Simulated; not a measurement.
# Atoms in AlCu

AlCu in the orthorhombic space group Pmma, with a = 4.266 Å, b = 2.729 Å and c = 4.448 Å. The picture shows the structure after relaxing cell and atoms with PBEsol.

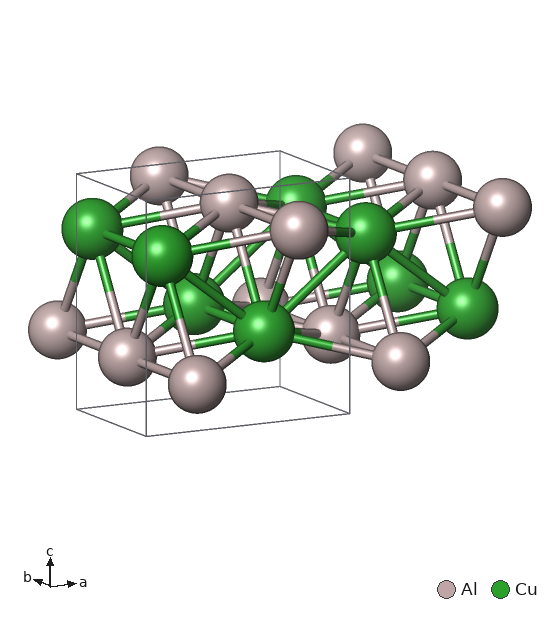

The frame is the conventional cell.

Each Al has eight Cu and four Al neighbours, 2.56–2.76 Å away, at the corners of a distorted anticuboctahedron. Each Cu has eight Al and four Cu neighbours, 2.56–2.73 Å away, at the corners of a distorted anticuboctahedron.

The conventional cell holds 2 formula units in 51.8 Å³, which makes a density of 5.81 g/cm³. Whether AlCu takes this structure at room conditions isn't tested here.

Cost of the run (cell relaxation, PBEsol, AlCu, 4 atoms, k-mesh 14×10×10, cutoff 420 eV): 1.9 min of wall time on 4 threads of Intel Xeon 6975P-C (Granite Rapids), shared host.
